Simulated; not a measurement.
Run report: EuGa₂, molecular dynamics (part 1 of 5)

- system: EuGa₂ (disordered cell, 18 atoms in the cell)
- method: DFT PBE, scalar-relativistic, plane waves, PAW, spin-polarised

The structure derives from an entry of the Crystallography Open Database. It belongs to a series of runs on one base structure; here: melt, thermostat set to 2760 K. Figures and captions count atoms from 1; the log counts them from 0 in places.

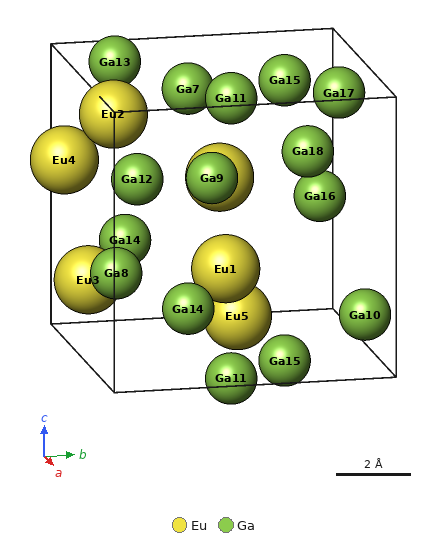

**Figure 1.** The structure as given in the input (spheres-only view of the cell of the calculation, seen slightly off an axis; atoms are numbered from 1 in the order of the input). An atom can appear more than once, as a periodic image.

### Input file
```yaml
crystal:
  lattice:
    - [7.8858455954, 0.0, 0.0]
    - [0.0, 7.8858455954, 0.0]
    - [0.0, 0.0, 7.8858455954]
  atoms:
    - { symbol: Eu, position: [0.6088681784, 0.4830912218, 0.3200604359], spin: 7.46 }
    - { symbol: Eu, position: [0.7103988711, 0.0620584934, 0.9195223203], spin: 7.46 }
    - { symbol: Eu, position: [0.3471526141, 0.0542436209, 0.2400538195], spin: 7.46 }
    - { symbol: Eu, position: [0.0492353431, 0.0365173733, 0.5959155863], spin: 7.46 }
    - { symbol: Eu, position: [0.1752400693, 0.6220240952, 0.0387096936], spin: 7.46 }
    - { symbol: Eu, position: [0.1347529507, 0.5679390113, 0.5257935305], spin: 7.46 }
    - { symbol: Ga, position: [0.473427967, 0.3793221003, 0.9352014257] }
    - { symbol: Ga, position: [0.7147505074, 1.0708500361, 0.3523762925] }
    - { symbol: Ga, position: [0.7224789816, 0.4088634454, 0.675426551] }
    - { symbol: Ga, position: [-0.0428703815, 0.8990583377, 0.2188266841] }
    - { symbol: Ga, position: [0.830339267, 0.4527542513, -0.0158395499] }
    - { symbol: Ga, position: [0.4489292946, 0.2052520987, 0.6153510905] }
    - { symbol: Ga, position: [0.0997435946, 0.2037535218, 0.9496888765] }
    - { symbol: Ga, position: [-0.0093199757, 0.2646798639, 0.2829984817] }
    - { symbol: Ga, position: [0.5664640234, 0.7015772855, 0.9699992847] }
    - { symbol: Ga, position: [0.5592121749, 0.8280728894, 0.5490014571] }
    - { symbol: Ga, position: [0.3245034241, 0.9488483788, 0.8534848143] }
    - { symbol: Ga, position: [0.8490782935, 0.7206400832, 0.7842162128] }
basis:
  ecutwfc: 420
kpoints:
  mp_grid: { grid: [1, 1, 1] }
hamiltonian:
  xc: pbe
scf:
  occupations: { method: gaussian, width: 0.1 }
  lower_state_search: "off"
  convergence: { dr2_threshold: 1.0e-06 }
output:
  forces: true
  stress: true
  eigenvalues: true
  populations: true
magnetization:
  spin_polarized: true
md:
  timestep: 3.0
  n_steps: 155
  ensemble: nvt_langevin
  friction: 0.04
  temperature: 2760
  initial_velocities: maxwell_boltzmann
  seed: 893478
```

Launched with:
```bash
dft run input.yaml --threads 8 --pin off --max-ram 14336MiB --backend cpu --events-out ev --progress --plain --runs-dir out
```

### The program's output
```
Warning: md: disabling space-group detection — thermal motion breaks the input geometry's symmetry, so no spatial operation reduces the k-mesh or symmetrises the density; time reversal is kept, so that k and −k are solved as one point where they differ and the mesh holds both, and exact exchange and, on two spinor components, a DFT+U term hold to it where the run has them: on two components no moment then forms, and a state that bears one, which a typed moment (crystal.atoms[].spin; refused beside efield: under a hybrid functional) reaches, can lie lower, under hf by electronvolts; crystal.symmetry.detect: false (a key that needs symmetry detection or time reversal refuses this as the deck is read) with time_reversal: false beside it drops time reversal too
Warning: scf.convergence.dr2_threshold = 1e-6 eV is looser than this run's default, which is 1e-7 eV or tighter. The error in the forces grows as the threshold's square root, so leave the key out unless less accurate forces are enough
Warning: output.stress: scf.convergence.dr2_threshold = 1e-6 eV is looser than the 1.8e-9 eV advised for a printed stress (1e-10 eV for each atom of the cell: 18). What an SCF threshold leaves in a stress goes as its square root, and in the free energy as the threshold itself, and one threshold admits the most on a small cell: of the crystals measured, under no hybrid functional and no lock of the moments, on runs that ended without the residual-converged pass, on stresses that held no estimate of that error, the worst erred by over 100 MPa in a component at 1e-7 eV an atom and by under 5 at 1e-10. Set scf.convergence.dr2_threshold to 1.8e-9 eV or tighter. The threshold is an SCF's pass mark: one that does not reach it within its budget of iterations ends unconverged, or closes short of it on a stop that the run arms, and scf.convergence.dr2_threshold's page says what that costs each kind of run
Eu: projections on atomic orbitals take those of the free atom [Kr 4d10] 4f7 5s2 5p6 5d0 6s2, of charge +0.00 (hamiltonian.pseudopotentials.projection_atoms); the dataset's partial waves leave at most 1.0e-3 of an orbital's norm unspanned inside its sphere
Engine: dft, aarch64-unknown-linux-gnu
Pseudopotentials: kind: paw
Pseudopotential: Eu, paw, valence charge 17, recommended cutoff 420 eV (normal), Eu.paw
Pseudopotential: Ga, paw, valence charge 13, recommended cutoff 420 eV (normal), Ga.paw
Functional definition: PBE
  parameter kappa = 0.804
  parameter beta = 0.06672455060314922
  exchange = pbe_x(kappa = kappa, mu = beta*pi^2/3)
  correlation = pbe_c(beta = beta)
Crystal: 18 atoms, lattice volume = 490.394 Å³
Basis set: ecut = 420 eV, 9627 PW (Γ), exchange–correlation on 108×108×108 points (8 copies of the dense FFT grid, shifted against one another)
Bands: 182, of which v1, the nominal top of the filled ones, is band 129 counted from 1 (128 counted from 0)
Symmetry: 1 space group operations
k-points: 1
Non-local potential: Eu, projectors of the file, l = 0: 3, l = 1: 2, l = 2: 2, l = 3: 3
Non-local potential: Ga, projectors of the file, l = 0: 2, l = 1: 2, l = 2: 3, l = 3: 1
PAW form: soft (Blöchl's): semilocal exchange-correlation on the pseudo side does not see the compensation charge
PAW one-centre angular grid: Eu, 590 points (default); XC on 64 Gauss nodes
PAW one-centre angular grid: Ga, 590 points (default); XC on 64 Gauss nodes
Initial density: superposition of atomic densities (chi_scale 0.1, normalization cell)
Starting moments: Σ|m| = 44.76 μB on 6 of 18 sites
Initial wavefunctions: pseudopotential atomic-orbital guess
Functional: x = pbe(κ = 0.804, μ = 0.2195149727645171), c = pbe(β = 0.06672455060314922)
SCF iter   1: F=—  HF=-97992.277054 eV  |F-HF|=—  |Δ(HF+E_count)|=         —  Δρ=2.17e-1 (↑2.17e-1 ↓1.61e-1)  dr2=2.17e1  dr2_m=1.60e2  M=45.678 μB ∫|m|=46.311 μB  β_m=1.00  ethr=3.10e-3  ⟨swp⟩=6.0  Hψ=1494  notcnv=0
preconditioner: auto → Resta (q_TF=auto, 2.451 Å⁻¹)  ε∞=5.3  [insulator: Δε(μ)=0.145 eV  Ē_g=12.710 eV  σ=0.100 eV  W_gap=0.69  n_scr=122 (ndim 8)  ℏωp=26.3 eV  f_vac=0.000  D(μ)=7.26/eV (n_scr^D=32)  ε∞_Penn≈5.3]
spin=Collinear: Resta preconditioning applied to the charge; magnetization (m = ρ↑ − ρ↓) channel mixes plain (no charge-response kernel on spin).
SCF iter   2: F=—  HF=-97957.161434 eV  |F-HF|=—  |Δ(HF+E_count)|=    3.51e1  Δρ=2.79e-2 (↑2.79e-2 ↓1.79e-2)  dr2=2.92e0  dr2_m=1.94e0  M=44.016 μB ∫|m|=44.594 μB  β_m=0.30  ethr=3.10e-3  ⟨swp⟩=3.5  Hψ=933  notcnv=0  defer=45
preconditioner: auto → Kerker (q_TF=auto, 2.451 Å⁻¹)  [metal: Δε(μ)=0.039 eV  Ē_g=13.341 eV  σ=0.100 eV  W_gap=0.22  n_scr=122 (ndim 8)  ℏωp=26.3 eV  f_vac=0.000  D(μ)=12.34/eV (n_scr^D=80)]
spin=Collinear: Kerker preconditioning applied to the charge; magnetization (m = ρ↑ − ρ↓) channel mixes plain (no charge-response kernel on spin).
SCF iter   3: F=—  HF=-97977.659048 eV  |F-HF|=—  |Δ(HF+E_count)|=    2.05e1  Δρ=1.76e-2 (↑1.76e-2 ↓9.70e-3)  dr2=1.74e0  dr2_m=6.45e-1  M=43.980 μB ∫|m|=44.476 μB  β_m=1.00  ethr=1.13e-3  ⟨swp⟩=6.5  Hψ=1019  notcnv=0  defer=50
SCF iter   4: F=—  HF=-97988.382966 eV  |F-HF|=—  |Δ(HF+E_count)|=    1.07e1  Δρ=4.11e-2 (↑4.11e-2 ↓4.29e-3)  dr2=1.03e1  dr2_m=1.97e0  M=42.814 μB ∫|m|=43.235 μB  β_m=0.30  ethr=6.76e-4  ⟨swp⟩=5.0  Hψ=750  notcnv=0  defer=49
SCF iter   5: F=—  HF=-97995.892070 eV  |F-HF|=—  |Δ(HF+E_count)|=    7.51e0  Δρ=2.11e-2 (↑2.11e-2 ↓4.61e-3)  dr2=2.30e0  dr2_m=6.36e-1  M=43.269 μB ∫|m|=43.665 μB  β_m=0.30  ethr=6.76e-4  ⟨swp⟩=4.5  Hψ=964  notcnv=0  defer=49
SCF iter   6: F=—  HF=-97999.405059 eV  |F-HF|=—  |Δ(HF+E_count)|=    3.51e0  Δρ=1.45e-2 (↑1.45e-2 ↓3.56e-3)  dr2=8.30e-1  dr2_m=3.05e-1  M=43.826 μB ∫|m|=44.224 μB  β_m=0.30  ethr=6.76e-4  ⟨swp⟩=6.0  Hψ=840  notcnv=0  defer=44
SCF iter   7: F=—  HF=-98001.291459 eV  |F-HF|=—  |Δ(HF+E_count)|=    1.89e0  Δρ=8.10e-3 (↑8.10e-3 ↓2.82e-3)  dr2=2.87e-1  dr2_m=1.03e-1  M=43.780 μB ∫|m|=44.158 μB  β_m=0.30  ethr=3.22e-4  ⟨swp⟩=3.0  Hψ=741  notcnv=0  defer=55
SCF iter   8: F=—  HF=-98002.127002 eV  |F-HF|=—  |Δ(HF+E_count)|=   8.36e-1  Δρ=4.75e-3 (↑4.75e-3 ↓2.26e-3)  dr2=1.17e-1  dr2_m=4.29e-2  M=43.764 μB ∫|m|=44.126 μB  β_m=0.30  ethr=1.11e-4  ⟨swp⟩=4.5  Hψ=879  notcnv=0  defer=54
Mixer restart at iter 8: flushing history
spin-set hold released at iteration 8 (site moments contracting): the magnetisation degrees of freedom join the quasi-Newton model from the next iteration; the mixer history was flushed
SCF iter   9: F=—  HF=-98002.504613 eV  |F-HF|=—  |Δ(HF+E_count)|=   3.78e-1  Δρ=4.54e-3 (↑4.54e-3 ↓1.88e-3)  dr2=1.00e-1  dr2_m=3.30e-2  M=43.746 μB ∫|m|=44.112 μB  β_m=0.47  ethr=4.55e-5  ⟨swp⟩=5.0  Hψ=944  notcnv=0  defer=50
SCF iter  10: F=—  HF=-98002.816193 eV  |F-HF|=—  |Δ(HF+E_count)|=   3.12e-1  Δρ=1.34e-2 (↑1.34e-2 ↓1.38e-3)  dr2=1.04e0  dr2_m=2.11e-1  M=43.768 μB ∫|m|=44.126 μB  β_m=0.26  ethr=3.88e-5  ⟨swp⟩=4.5  Hψ=708  notcnv=0  defer=53  recentre
SCF iter  11: F=—  HF=-98002.810233 eV  |F-HF|=—  |Δ(HF+E_count)|=   5.96e-3  Δρ=4.27e-3 (↑4.27e-3 ↓1.17e-3)  dr2=1.03e-1  dr2_m=2.21e-2  M=43.865 μB ∫|m|=44.241 μB  β_m=0.26  ethr=3.88e-5  ⟨swp⟩=3.5  Hψ=930  notcnv=0  defer=51
SCF iter  12: F=—  HF=-98002.876639 eV  |F-HF|=—  |Δ(HF+E_count)|=   6.64e-2  Δρ=1.65e-3 (↑1.65e-3 ↓7.31e-4)  dr2=2.02e-2  dr2_m=2.91e-3  M=43.864 μB ∫|m|=44.239 μB  β_m=0.63  ethr=3.88e-5  ⟨swp⟩=5.0  Hψ=631  notcnv=0  defer=52
preconditioner: auto → Resta (q_TF=auto, 2.451 Å⁻¹)  ε∞=4.5  [insulator: Δε(μ)=0.098 eV  Ē_g=13.968 eV  σ=0.100 eV  W_gap=0.51  n_scr=122 (ndim 8)  ℏωp=26.3 eV  f_vac=0.000  D(μ)=11.59/eV (n_scr^D=80)  ε∞_Penn≈4.5]
spin=Collinear: Resta preconditioning applied to the charge; magnetization (m = ρ↑ − ρ↓) channel mixes plain (no charge-response kernel on spin).
SCF iter  13: F=—  HF=-98002.883231 eV  |F-HF|=—  |Δ(HF+E_count)|=   6.59e-3  Δρ=5.22e-3 (↑5.22e-3 ↓3.11e-4)  dr2=1.54e-1  dr2_m=3.18e-2  M=43.785 μB ∫|m|=44.150 μB  β_m=0.40  ethr=7.85e-6  ⟨swp⟩=4.5  Hψ=674  notcnv=0  defer=52  recentre
SCF iter  14: F=—  HF=-98002.876558 eV  |F-HF|=—  |Δ(HF+E_count)|=   6.67e-3  Δρ=1.46e-3 (↑1.46e-3 ↓3.78e-4)  dr2=1.07e-2  dr2_m=3.13e-3  M=43.837 μB ∫|m|=44.207 μB  β_m=0.39  ethr=7.85e-6  ⟨swp⟩=3.0  Hψ=651  notcnv=0  defer=55
SCF iter  15: F=—  HF=-98002.876735 eV  |F-HF|=—  |Δ(HF+E_count)|=   1.77e-4  Δρ=1.33e-3 (↑1.33e-3 ↓2.56e-4)  dr2=9.60e-3  dr2_m=2.35e-3  M=43.844 μB ∫|m|=44.216 μB  β_m=0.37  ethr=4.14e-6  ⟨swp⟩=4.5  Hψ=393  notcnv=0  defer=56
SCF iter  16: F=—  HF=-98002.877057 eV  |F-HF|=—  |Δ(HF+E_count)|=   3.22e-4  Δρ=1.11e-3 (↑1.11e-3 ↓8.23e-5)  dr2=7.56e-3  dr2_m=1.37e-3  M=43.867 μB ∫|m|=44.242 μB  β_m=0.27  ethr=3.72e-6  ⟨swp⟩=3.5  Hψ=494  notcnv=0  defer=44
SCF iter  17: F=—  HF=-98002.876661 eV  |F-HF|=—  |Δ(HF+E_count)|=   3.96e-4  Δρ=4.64e-4 (↑4.64e-4 ↓8.42e-5)  dr2=1.28e-3  dr2_m=2.37e-4  M=43.864 μB ∫|m|=44.240 μB  β_m=0.41  ethr=2.93e-6  ⟨swp⟩=3.0  Hψ=332  notcnv=0  defer=44
SCF iter  18: F=—  HF=-98002.876636 eV  |F-HF|=—  |Δ(HF+E_count)|=   2.53e-5  Δρ=3.03e-4 (↑3.03e-4 ↓5.51e-5)  dr2=6.11e-4  dr2_m=1.00e-4  M=43.870 μB ∫|m|=44.247 μB  β_m=0.32  ethr=4.98e-7  ⟨swp⟩=2.0  Hψ=429  notcnv=0  defer=49
SCF iter  19: F=—  HF=-98002.877073 eV  |F-HF|=—  |Δ(HF+E_count)|=   4.38e-4  Δρ=1.72e-4 (↑1.72e-4 ↓5.30e-5)  dr2=2.36e-4  dr2_m=3.23e-5  M=43.871 μB ∫|m|=44.249 μB  β_m=0.27  ethr=2.37e-7  ⟨swp⟩=2.0  Hψ=456  notcnv=0  defer=49
SCF iter  20: F=—  HF=-98002.877071 eV  |F-HF|=—  |Δ(HF+E_count)|=   2.51e-6  Δρ=1.50e-4 (↑1.50e-4 ↓5.54e-5)  dr2=1.22e-4  dr2_m=3.34e-5  M=43.875 μB ∫|m|=44.253 μB  β_m=0.24  ethr=9.14e-8  ⟨swp⟩=1.5  Hψ=357  notcnv=0  defer=49
SCF iter  21: F=—  HF=-98002.877079 eV  |F-HF|=—  |Δ(HF+E_count)|=   8.36e-6  Δρ=1.03e-4 (↑1.03e-4 ↓3.92e-5)  dr2=7.61e-5  dr2_m=1.44e-5  M=43.875 μB ∫|m|=44.253 μB  β_m=0.21  ethr=4.73e-8  ⟨swp⟩=1.5  Hψ=353  notcnv=0  defer=49
SCF iter  22: F=—  HF=-98002.877092 eV  |F-HF|=—  |Δ(HF+E_count)|=   1.26e-5  Δρ=2.04e-5 (↑1.90e-5 ↓2.04e-5)  dr2=8.53e-6  dr2_m=8.29e-7  M=43.876 μB ∫|m|=44.255 μB  β_m=0.35  ethr=2.95e-8  ⟨swp⟩=2.0  Hψ=366  notcnv=0  defer=49
SCF iter  23: F=—  HF=-98002.877096 eV  |F-HF|=—  |Δ(HF+E_count)|=   3.76e-6  Δρ=2.22e-5 (↑2.22e-5 ↓1.57e-5)  dr2=6.45e-6  dr2_m=8.04e-7  M=43.877 μB ∫|m|=44.256 μB  β_m=0.56  ethr=3.31e-9  ⟨swp⟩=2.0  Hψ=416  notcnv=0  defer=49
SCF iter  24: F=—  HF=-98002.877105 eV  |F-HF|=—  |Δ(HF+E_count)|=   8.79e-6  Δρ=9.99e-5 (↑9.99e-5 ↓7.87e-6)  dr2=5.84e-5  dr2_m=1.15e-5  M=43.879 μB ∫|m|=44.258 μB  β_m=0.36  ethr=2.50e-9  ⟨swp⟩=2.0  Hψ=576  notcnv=0  defer=49  recentre
SCF iter  25: F=—  HF=-98002.877101 eV  |F-HF|=—  |Δ(HF+E_count)|=   3.16e-6  Δρ=2.94e-5 (↑2.94e-5 ↓6.69e-6)  dr2=5.81e-6  dr2_m=1.09e-6  M=43.879 μB ∫|m|=44.259 μB  β_m=0.28  ethr=2.50e-9  ⟨swp⟩=2.0  Hψ=572  notcnv=0  defer=49
SCF iter  26: F=-98002.877101 eV  HF=-98002.877102 eV  |F-HF|=3.42e-7  |Δ(HF+E_count)|=   2.05e-7  Δρ=1.16e-5 (↑1.16e-5 ↓4.58e-6)  dr2=8.71e-7  dr2_m=2.10e-7  M=43.880 μB ∫|m|=44.259 μB  ethr=3.88e-10  ⟨swp⟩=12.5  Hψ=1846  notcnv=0
SCF 1 converged in 26 iterations: F = -98002.877101 eV  dr2 = 8.71e-7
  greatest PAW one-centre occupation: 1.001 electrons in one spin orbital (limit 2), on the Eu atom at site 3 (counted from 0), in its partial waves of l = 0
md step     0: t =     0.00 fs  T =  2606.7 K  F+E_penalty+E_count = -98002.87710122 eV  E_kin = 6.064879 eV  P_inst = -0.7154 GPa  (26 SCF iters)
Initial density: handed on by an earlier stage of this run
Starting moments: Σ|m| = 44.76 μB on 6 of 18 sites; this step starts from the density that it was given
Initial wavefunctions: those handed on with the density
iter 1 solved again at ethr=1.78e-5 eV; its pass at ethr=3.10e-3 eV (dr2=4.59e-2 eV) is discarded
```

Timing: the PBE dynamics run behind this (18 atoms in its input) took 10 min of wall time on 8 threads of Arm Neoverse V2, with a peak memory of 0.9 GiB. The host was shared, so the time is rough. The program was a development build.
